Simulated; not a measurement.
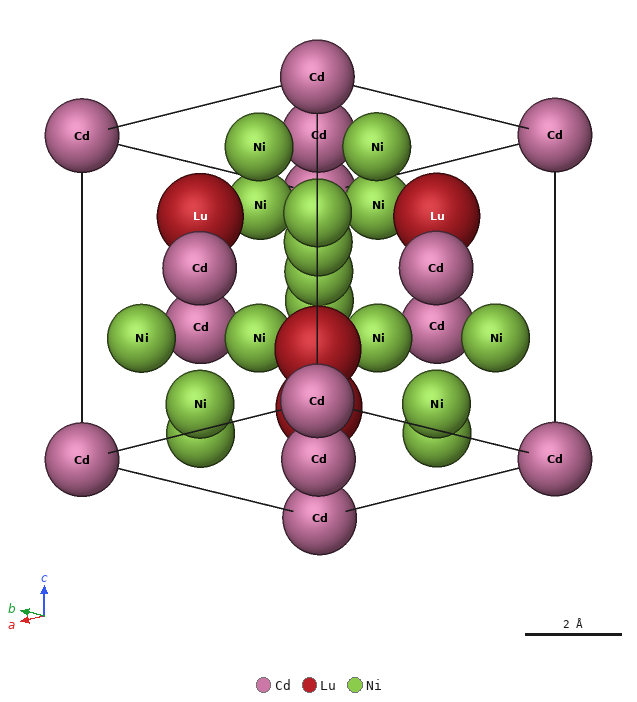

Fig. 1: The structure as given in the input (spheres-only view of the cell 4 times as large as that of the calculation, set on its symmetry axes, seen at an oblique angle). An atom can appear more than once, as a periodic image.

**Geometry relaxation of LuCdNi₄ (part 1 of 2)**

LuCdNi₄ (F-43m, 6 atoms in the cell), computed with DFT PBEsol, scalar-relativistic, plane waves, PAW, no spin polarisation.

The structure derives from a Materials Project entry.

## Output
```
Engine: dft, x86_64-unknown-linux-gnu
Pseudopotentials: kind: paw
Pseudopotential: Cd, paw, valence charge 20, recommended cutoff 420 eV (normal), Cd.paw
Pseudopotential: Lu, paw, valence charge 25, recommended cutoff 420 eV (normal), Lu.paw
Pseudopotential: Ni, paw, valence charge 18, recommended cutoff 420 eV (normal), Ni.paw
Functional definition: PBEsol
  exchange = pbesol_x
  correlation = pbesol_c
Crystal: 6 atoms, lattice volume = 85.176 Å³
Basis set: ecut = 420 eV, 1687 PW (Γ), exchange–correlation on 72×72×72 points (8 copies of the dense FFT grid, shifted against one another)
Bands: 71, of which v1, the nominal top of the filled ones, is band 59 counted from 1 (58 counted from 0)
Symmetry: 24 space group operations
Space group: F-43m (ITA 216), of the structure as read, at distance tolerance 4.4e-5 Å
k-points: 29 of 512 (time reversal used)
Non-local potential: Cd, projectors of the file, l = 0: 3, l = 1: 2, l = 2: 2, l = 3: 1
Non-local potential: Lu, projectors of the file, l = 0: 3, l = 1: 2, l = 2: 2, l = 3: 3
Non-local potential: Ni, projectors of the file, l = 0: 3, l = 1: 2, l = 2: 3, l = 3: 1
PAW form: soft (Blöchl's): semilocal exchange-correlation on the pseudo side does not see the compensation charge
PAW frozen core: Cd, regenerated for the run's functional, and the local potential with it (the file was generated under x = pbe(κ = 0.804, μ = 0.2195149727645171), c = pbe(β = 0.06672455060314922))
PAW frozen core: Lu, regenerated for the run's functional, and the local potential with it (the file was generated under x = pbe(κ = 0.804, μ = 0.2195149727645171), c = pbe(β = 0.06672455060314922))
PAW frozen core: Ni, regenerated for the run's functional, and the local potential with it (the file was generated under x = pbe(κ = 0.804, μ = 0.2195149727645171), c = pbe(β = 0.06672455060314922))
PAW one-centre angular grid: Cd, 590 points (default); XC on 64 Gauss nodes
PAW one-centre angular grid: Lu, 590 points (default); XC on 64 Gauss nodes
PAW one-centre angular grid: Ni, 590 points (default); XC on 64 Gauss nodes
Initial density: superposition of atomic densities (neutral atoms: chi_scale 0, normalization atom), corrected by the library's trained network
Initial wavefunctions: pseudopotential atomic-orbital guess
Functional: x = pbesol(κ = 0.804, μ = 0.12345679012345678), c = pbesol(β = 0.046)
SCF iter   1: F=—  HF=-46017.660431 eV  |F-HF|=—  |Δ(HF+E_count)|=         —  Δρ=2.70e-2  dr2=4.25e-1  ethr=1.77e-3  ⟨swp⟩=5.1  Hψ=8748  notcnv=0
preconditioner: auto → Kerker (q_TF=auto, 2.877 Å⁻¹)  [metal: Δε(μ)=0.010 eV  Ē_g=10.073 eV  σ=0.050 eV  W_gap=0.12  n_scr=26 (ndim 8)  ℏωp=34.8 eV  f_vac=0.000  D(μ)=8.39/eV (n_scr^D=112)]
SCF iter   2: F=—  HF=-46017.617264 eV  |F-HF|=—  |Δ(HF+E_count)|=   4.32e-2  Δρ=8.09e-3  dr2=5.31e-2  ethr=3.64e-4  ⟨swp⟩=2.7  Hψ=4218  notcnv=0  defer=138
SCF iter   3: F=—  HF=-46017.612476 eV  |F-HF|=—  |Δ(HF+E_count)|=   4.79e-3  Δρ=2.07e-3  dr2=5.68e-3  ethr=4.54e-5  ⟨swp⟩=2.0  Hψ=3035  notcnv=0  defer=138
SCF iter   4: F=—  HF=-46017.611540 eV  |F-HF|=—  |Δ(HF+E_count)|=   9.36e-4  Δρ=1.15e-3  dr2=2.66e-3  ethr=4.85e-6  ⟨swp⟩=2.8  Hψ=2723  notcnv=0  defer=138
SCF iter   5: F=—  HF=-46017.610955 eV  |F-HF|=—  |Δ(HF+E_count)|=   5.85e-4  Δρ=5.00e-4  dr2=3.53e-4  ethr=2.27e-6  ⟨swp⟩=2.0  Hψ=3079  notcnv=0  defer=138
SCF iter   6: F=—  HF=-46017.610910 eV  |F-HF|=—  |Δ(HF+E_count)|=   4.45e-5  Δρ=3.10e-4  dr2=5.12e-5  ethr=3.02e-7  ⟨swp⟩=2.0  Hψ=3231  notcnv=0  defer=138
SCF iter   7: F=—  HF=-46017.610945 eV  |F-HF|=—  |Δ(HF+E_count)|=   3.48e-5  Δρ=1.12e-4  dr2=5.94e-6  ethr=4.38e-8  ⟨swp⟩=2.0  Hψ=3545  notcnv=0  defer=138
SCF iter   8: F=—  HF=-46017.610943 eV  |F-HF|=—  |Δ(HF+E_count)|=   2.53e-6  Δρ=2.27e-5  dr2=3.10e-7  ethr=5.08e-9  ⟨swp⟩=2.7  Hψ=3649  notcnv=0  defer=138
SCF iter   9: F=-46017.610942 eV  HF=-46017.610942 eV  |F-HF|=1.90e-8  |Δ(HF+E_count)|=   2.12e-7  Δρ=5.05e-6  dr2=1.94e-8  ethr=8.55e-11  ⟨swp⟩=17.2  Hψ=23200  notcnv=0
SCF 1 converged in 9 iterations: F = -46017.610942 eV  dr2 = 1.94e-8
  greatest PAW one-centre occupation: 1.001 electrons in one spin orbital (limit 2), on the Ni atom at site 2 (counted from 0), in its partial waves of l = 1
relax step   1: F+E_penalty+E_count = -46017.61094239 eV  Δ(F+E_penalty+E_count) = +0.000e0 eV  max|allowed force component| = 3.704e-3 eV/Å  Δτ_max = 0.0000 Å  P = -7.248 GPa  Ω = 85.176 Å³  (9 SCF iters, dr2 threshold 1.00e-7 eV, accepted)
Crystal: 6 atoms, lattice volume = 81.093 Å³
Basis set: ecut = 420 eV, 1591 PW (Γ), exchange–correlation on 72×72×72 points (8 copies of the dense FFT grid, shifted against one another)
Initial density: handed on by an earlier stage of this run
Initial wavefunctions: those handed on with the density
iter 1 solved again at ethr=8.45e-5 eV; its pass at ethr=3.10e-3 eV (dr2=9.89e-2 eV) is discarded
SCF iter   1: F=—  HF=-46017.730841 eV  |F-HF|=—  |Δ(HF+E_count)|=         —  Δρ=1.21e-2  dr2=9.91e-2  ethr=8.45e-5  ⟨swp⟩=2.9  Hψ=12055  notcnv=0
preconditioner: auto → Kerker (q_TF=auto, 2.900 Å⁻¹)  [metal: Δε(μ)=0.013 eV  Ē_g=10.365 eV  σ=0.050 eV  W_gap=0.15  n_scr=26 (ndim 8)  ℏωp=35.7 eV  f_vac=0.000  D(μ)=7.58/eV (n_scr^D=112)]
SCF iter   2: F=—  HF=-46017.718462 eV  |F-HF|=—  |Δ(HF+E_count)|=   1.24e-2  Δρ=5.35e-3  dr2=2.65e-2  ethr=8.45e-5  ⟨swp⟩=2.0  Hψ=2410  notcnv=0
SCF iter   3: F=—  HF=-46017.714813 eV  |F-HF|=—  |Δ(HF+E_count)|=   3.65e-3  Δρ=2.11e-3  dr2=2.88e-3  ethr=2.26e-5  ⟨swp⟩=2.0  Hψ=3393  notcnv=0
SCF iter   4: F=—  HF=-46017.714826 eV  |F-HF|=—  |Δ(HF+E_count)|=   1.31e-5  Δρ=2.29e-3  dr2=3.25e-3  ethr=2.46e-6  ⟨swp⟩=2.0  Hψ=3914  notcnv=0  defer=1
SCF iter   5: F=—  HF=-46017.714051 eV  |F-HF|=—  |Δ(HF+E_count)|=   7.75e-4  Δρ=1.41e-3  dr2=9.60e-4  ethr=2.46e-6  ⟨swp⟩=2.8  Hψ=3083  notcnv=0  defer=1
SCF iter   6: F=—  HF=-46017.713813 eV  |F-HF|=—  |Δ(HF+E_count)|=   2.38e-4  Δρ=2.29e-4  dr2=4.78e-5  ethr=8.21e-7  ⟨swp⟩=2.0  Hψ=3529  notcnv=0  defer=1
SCF iter   7: F=—  HF=-46017.713828 eV  |F-HF|=—  |Δ(HF+E_count)|=   1.43e-5  Δρ=8.03e-5  dr2=4.57e-6  ethr=4.09e-8  ⟨swp⟩=3.0  Hψ=4338  notcnv=0  defer=1
SCF iter   8: F=—  HF=-46017.713828 eV  |F-HF|=—  |Δ(HF+E_count)|=   1.03e-7  Δρ=1.04e-4  dr2=4.50e-6  ethr=3.90e-9  ⟨swp⟩=2.8  Hψ=4511  notcnv=0  defer=1
SCF iter   9: F=-46017.713826 eV  HF=-46017.713827 eV  |F-HF|=5.57e-7  |Δ(HF+E_count)|=   9.70e-7  Δρ=2.89e-5  dr2=3.56e-7  ethr=5.13e-10  ⟨swp⟩=15.2  Hψ=22476  notcnv=0
SCF 2 converged in 9 iterations: F = -46017.713826 eV  dr2 = 3.56e-7
  greatest PAW one-centre occupation: 1.001 electrons in one spin orbital (limit 2), on the Ni atom at site 4 (counted from 0), in its partial waves of l = 1
relax step   2: F+E_penalty+E_count = -46017.71382634 eV  Δ(F+E_penalty+E_count) = -1.029e-1 eV  max|allowed force component| = 1.691e-2 eV/Å  Δτ_max = 0.0011 Å  P = -0.395 GPa  Ω = 81.093 Å³  energy of the carried Pulay correction = +1.412e-3 eV  (9 SCF iters, dr2 threshold 6.00e-7 eV, accepted)
Crystal: 6 atoms, lattice volume = 80.871 Å³
iter 1 solved again at ethr=2.94e-7 eV; its pass at ethr=3.10e-3 eV (dr2=3.43e-4 eV) is discarded
SCF iter   1: F=—  HF=-46017.714263 eV  |F-HF|=—  |Δ(HF+E_count)|=         —  Δρ=7.24e-4  dr2=3.31e-4  ethr=2.94e-7  ⟨swp⟩=3.6  Hψ=9187  notcnv=0
preconditioner: auto → Kerker (q_TF=auto, 2.902 Å⁻¹)  [metal: Δε(μ)=0.014 eV  Ē_g=10.405 eV  σ=0.050 eV  W_gap=0.16  n_scr=26 (ndim 8)  ℏωp=35.8 eV  f_vac=0.000  D(μ)=6.95/eV (n_scr^D=64)]
SCF iter   2: F=—  HF=-46017.714221 eV  |F-HF|=—  |Δ(HF+E_count)|=   4.22e-5  Δρ=2.80e-4  dr2=7.34e-5  ethr=2.83e-7  ⟨swp⟩=1.0  Hψ=2059  notcnv=0
SCF iter   3: F=—  HF=-46017.714209 eV  |F-HF|=—  |Δ(HF+E_count)|=   1.23e-5  Δρ=7.70e-5  dr2=7.37e-6  ethr=6.28e-8  ⟨swp⟩=2.0  Hψ=3235  notcnv=0
SCF iter   4: F=—  HF=-46017.714208 eV  |F-HF|=—  |Δ(HF+E_count)|=   1.12e-6  Δρ=6.13e-5  dr2=5.29e-6  ethr=6.30e-9  ⟨swp⟩=3.0  Hψ=3578  notcnv=0
SCF iter   5: F=—  HF=-46017.714205 eV  |F-HF|=—  |Δ(HF+E_count)|=   2.36e-6  Δρ=2.74e-5  dr2=1.51e-6  ethr=4.52e-9  ⟨swp⟩=2.0  Hψ=2719  notcnv=0
SCF iter   6: F=-46017.714205 eV  HF=-46017.714205 eV  |F-HF|=2.59e-7  |Δ(HF+E_count)|=   5.62e-7  Δρ=8.01e-6  dr2=1.27e-7  ethr=3.34e-10  ⟨swp⟩=11.7  Hψ=21036  notcnv=0
SCF 3 converged in 6 iterations: F = -46017.714205 eV  dr2 = 1.27e-7
relax step   3: F+E_penalty+E_count = -46017.71420452 eV  Δ(F+E_penalty+E_count) = -3.782e-4 eV  max|allowed force component| = 9.143e-3 eV/Å  Δτ_max = 0.0006 Å  P = +0.038 GPa  Ω = 80.871 Å³  energy of the carried Pulay correction = +1.491e-3 eV  (6 SCF iters, dr2 threshold 3.90e-7 eV, accepted)
Crystal: 6 atoms, lattice volume = 80.884 Å³
iter 1 solved again at ethr=5.36e-9 eV; its pass at ethr=3.10e-3 eV (dr2=6.27e-6 eV) is discarded
SCF iter   1: F=—  HF=-46017.714221 eV  |F-HF|=—  |Δ(HF+E_count)|=         —  Δρ=7.62e-5  dr2=5.87e-6  ethr=5.36e-9  ⟨swp⟩=2.6  Hψ=7571  notcnv=0
preconditioner: auto → Kerker (q_TF=auto, 2.901 Å⁻¹)  [metal: Δε(μ)=0.014 eV  Ē_g=10.406 eV  σ=0.050 eV  W_gap=0.16  n_scr=26 (ndim 8)  ℏωp=35.8 eV  f_vac=0.000  D(μ)=6.91/eV (n_scr^D=64)]
SCF iter   2: F=—  HF=-46017.714220 eV  |F-HF|=—  |Δ(HF+E_count)|=   1.27e-6  Δρ=4.54e-5  dr2=2.93e-6  ethr=5.01e-9  ⟨swp⟩=2.0  Hψ=2265  notcnv=0
SCF iter   3: F=—  HF=-46017.714220 eV  |F-HF|=—  |Δ(HF+E_count)|=   1.03e-7  Δρ=2.19e-5  dr2=3.11e-7  ethr=2.51e-9  ⟨swp⟩=2.9  Hψ=3246  notcnv=0
SCF iter   4: F=—  HF=-46017.714219 eV  |F-HF|=—  |Δ(HF+E_count)|=   5.54e-7  Δρ=1.17e-5  dr2=4.99e-8  ethr=2.66e-10  ⟨swp⟩=3.0  Hψ=3325  notcnv=0
SCF iter   5: F=—  HF=-46017.714219 eV  |F-HF|=—  |Δ(HF+E_count)|=   4.98e-9  Δρ=2.69e-6  dr2=1.03e-8  ethr=4.27e-11  ⟨swp⟩=3.0  Hψ=3834  notcnv=0
SCF iter   6: F=-46017.714219 eV  HF=-46017.714219 eV  |F-HF|=6.69e-10  |Δ(HF+E_count)|=   3.35e-9  Δρ=8.50e-7  dr2=9.54e-10  ethr=4.47e-12  ⟨swp⟩=10.8  Hψ=16809  notcnv=0
SCF 4 converged in 6 iterations: F = -46017.714219 eV  dr2 = 9.54e-10
relax step   4: F+E_penalty+E_count = -46017.71421947 eV  Δ(F+E_penalty+E_count) = -1.495e-5 eV  max|allowed force component| = 4.267e-3 eV/Å  Δτ_max = 0.0004 Å  P = +0.013 GPa  Ω = 80.884 Å³  energy of the carried Pulay correction = +1.486e-3 eV  (6 SCF iters, dr2 threshold 5.23e-9 eV, accepted)
Initial wavefunctions: pseudopotential atomic-orbital guess (no wavefunctions were taken with the density)
iter 1 solved again at ethr=4.31e-9 eV; its pass at ethr=3.10e-3 eV (dr2=5.04e-6 eV) is discarded
SCF iter   1: F=—  HF=-46017.712674 eV  |F-HF|=—  |Δ(HF+E_count)|=         —  Δρ=9.08e-5  dr2=9.80e-7  ethr=4.31e-9  ⟨swp⟩=6.7  Hψ=18436  notcnv=0
SCF iter   2: F=—  HF=-46017.712671 eV  |F-HF|=—  |Δ(HF+E_count)|=   3.42e-6  Δρ=5.55e-5  dr2=9.02e-7  ethr=8.38e-10  ⟨swp⟩=3.2  Hψ=4525  notcnv=0
SCF iter   3: F=—  HF=-46017.712671 eV  |F-HF|=—  |Δ(HF+E_count)|=   5.42e-8  Δρ=2.58e-5  dr2=1.95e-7  ethr=7.71e-10  ⟨swp⟩=3.0  Hψ=3007  notcnv=0
SCF iter   4: F=—  HF=-46017.712671 eV  |F-HF|=—  |Δ(HF+E_count)|=   1.12e-7  Δρ=8.67e-6  dr2=2.66e-8  ethr=1.67e-10  ⟨swp⟩=3.0  Hψ=3945  notcnv=0
SCF iter   5: F=—  HF=-46017.712671 eV  |F-HF|=—  |Δ(HF+E_count)|=   4.88e-9  Δρ=3.84e-6  dr2=5.38e-9  ethr=2.27e-11  ⟨swp⟩=2.7  Hψ=3565  notcnv=0
SCF iter   6: F=—  HF=-46017.712671 eV  |F-HF|=—  |Δ(HF+E_count)|=   2.83e-9  Δρ=9.82e-7  dr2=6.10e-10  ethr=4.60e-12  ⟨swp⟩=2.5  Hψ=3406  notcnv=0
SCF iter   7: F=-46017.712671 eV  HF=-46017.712671 eV  |F-HF|=4.37e-11  |Δ(HF+E_count)|=  1.24e-10  Δρ=2.60e-7  dr2=3.56e-11  ethr=1.00e-12  ⟨swp⟩=7.6  Hψ=15328  notcnv=0
SCF 5 converged in 7 iterations: F = -46017.712671 eV  dr2 = 3.56e-11
relax step   5: F+E_penalty+E_count = -46017.71267078 eV  Δ(F+E_penalty+E_count) = +1.549e-3 eV  max|allowed force component| = 4.227e-3 eV/Å  Δτ_max = 0.0000 Å  P = +0.022 GPa  Ω = 80.884 Å³  stress off target by 2.17e-2 GPa  SCF on the basis re-selected at this cell (its energy is not comparable with the rows above)  (7 SCF iters)
```

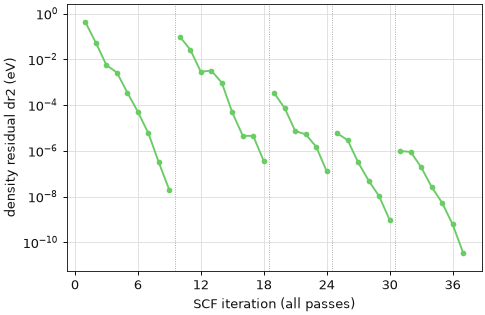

Fig. 2: Convergence of the self-consistent field: density residual dr2 against the SCF iteration. The dotted lines part the SCF passes of the relaxation: geometry steps, rejected trials and re-solves on a re-selected basis. The 5 passes take 6 to 9 iterations each, 37 in all.

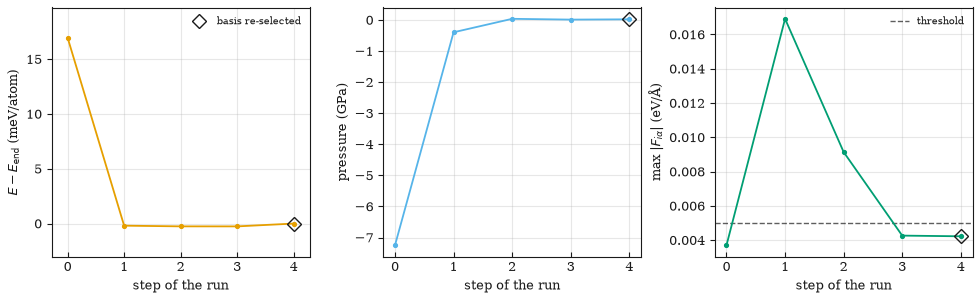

Fig. 3: Progress of the relaxation, step by step (the first geometry is step 0 here and step 1 in the log).

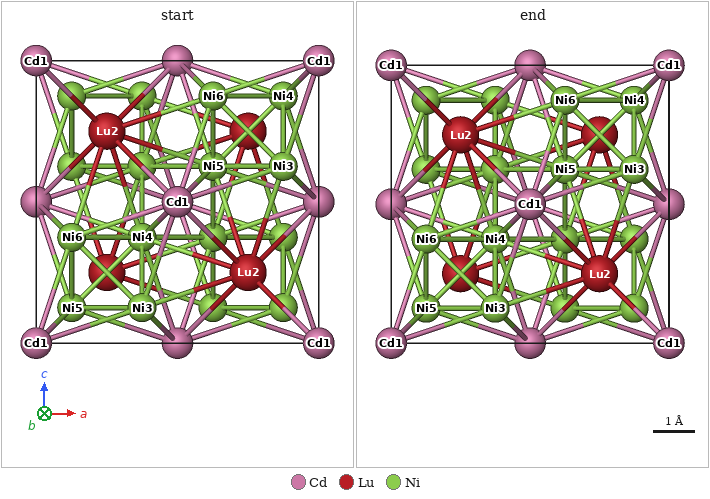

Fig. 4: Before (left) and after (right) the relaxation, at one scale (ball-and-stick view of the cell 4 times as large as that of the calculation, set on its symmetry axes, along the b axis). The energy falls by 17.2 meV per atom in 3 geometry steps. The largest force component goes from 0.0037 to 0.0042 eV/Å. The pressure goes from −7.25 to 0.02 GPa. No atom moves by more than 0.005 Å relative to the cell. The volume changes by −5.0 %, with a = b = c 6.984 → 6.865 Å (−1.7 %). Distances before and after: Cd1–Lu2 3.024 → 2.973 Å, Lu2–Ni3 2.897 → 2.847 Å, Cd1–Ni3 2.894 → 2.845 Å, Ni3–Ni4 2.482 → 2.440 Å. The space group stays F-43m (No. 216). A last SCF at the same geometry on a re-selected plane-wave basis shifts the energy by +0.3 meV per atom. (Atoms are counted from 1 in the order of the input.)

```
basis re-selected at this cell: Δ(F+E_penalty+E_count) = +1.549e-3 eV, ΔP = +0.009 GPa vs the last step (what re-selecting the basis moved, of the pressure what is left beyond the Pulay correction that the steps carried, after the strain that the cell walked since its last selection, with what the two solves' SCF thresholds leave and, on support functions, any second-order correction that the steps lacked; it is no measure of the basis error at this ecutwfc). This SCF's stress stands 2.17e-2 GPa from its target on what of the cell is left free (relax.cell.stress_tol is 5.00e-2 GPa) and its largest allowed force component is 4.23e-3 eV/Å (relax.f_tol is 5.00e-3 eV/Å): within both
SCF converged after 7 iterations
Free energy (F): -46017.712671 eV
Harris-Foulkes:  -46017.712671 eV  (|F-HF|=4.37e-11)
Internal energy: -46017.704026 eV  (E = F + TS)
E sigma→0 (E₀):  -46017.708348 eV
Entropy (-TS):   -0.008645 eV (-1.441 meV/atom)
Fermi energy:    18.591611 eV
--- Per-component energies (eV) ---
  E_band       = -1260.921684
  E_kinetic    = 2068.496696
  E_local      = -22363.445378  (includes V_loc(G=0)·N_el)
  E_nonlocal   = 3164.393805
  E_hartree    = 9541.112327
  E_xc         = -735.256828
  E_vxc        = -923.061555  (∫ρ·V_xc dr)
  E_paw        = -17651.004088  (= ΣΔE_a)
  E_vpaw       = -2289.532237  (= ΣTr[D̂ρ^β])
  E_aug_tail   = 0.002176  (compensation charges beyond the density's cutoff)
  E_ewald      = -20044.326020
  E_core_change = 2.323283  (= ΣΔE_core)
  E_smearing   = -0.008645  (= −TS)
  E_closure    = 0.000000  (closes the sum)
  Σ components = -46017.712671   (vs F -46017.712671, Δ=0.00e0)
```

The PBEsol cell relaxation behind this (6 atoms in its input) took 37 s (wall time) on 8 threads of AMD EPYC 7R43 (Zen 3), with a peak memory of 0.75 GiB. Command: `dft run input.yaml --threads 8 --pin off --max-ram 14336MiB --backend cpu --events-out ev --progress --plain --runs-dir out`. The host was shared with other jobs. The program was a development build.
